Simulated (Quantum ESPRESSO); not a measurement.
# Atoms in MnAl₂O₄

MnAl₂O₄ in the cubic space group Fd3̄m, with a = 8.148 Å. The picture shows the structure after relaxing cell and atoms with PBEsol with D3(BJ) dispersion in Quantum ESPRESSO.

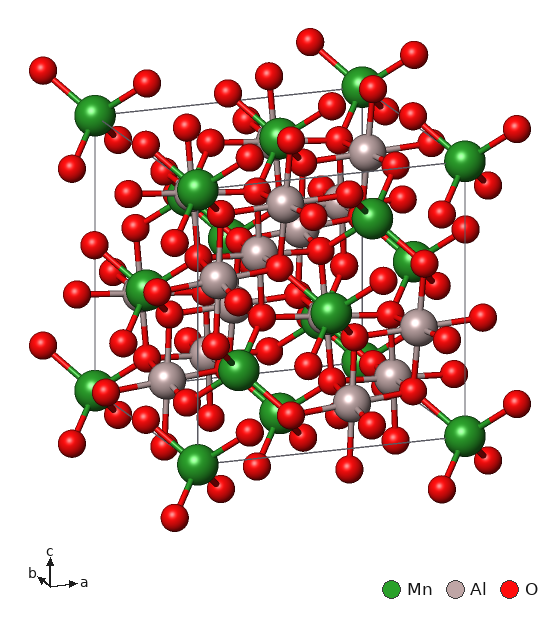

The frame is the conventional cell. Atoms beyond the cell are drawn where they complete the neighbours of those inside.

Each Mn has four O neighbours, 1.98 Å away, at the corners of a regular tetrahedron. Around each Al lie six O, at the corners of a distorted octahedron, 1.92 Å away. No two MnO₄ tetrahedra have an atom in common. The AlO₆ octahedra share edges with one another. Each O is bound to three Al and one Mn. Taken together, the bonds run through the whole crystal in three dimensions.

With 8 formula units in a cell of 540.9 Å³ the density is 4.25 g/cm³.

Measured cost: 3.3 min on 4 MPI ranks of Arm Neoverse V2, shared host (Quantum ESPRESSO's pw.x, cell relaxation, PBEsol+D3(BJ), spin-polarised, MnAl2O4, 14 atoms, k-mesh 4×4×4, cutoff 612.3 eV).

[This study's Quantum ESPRESSO runs used version 7.5.]
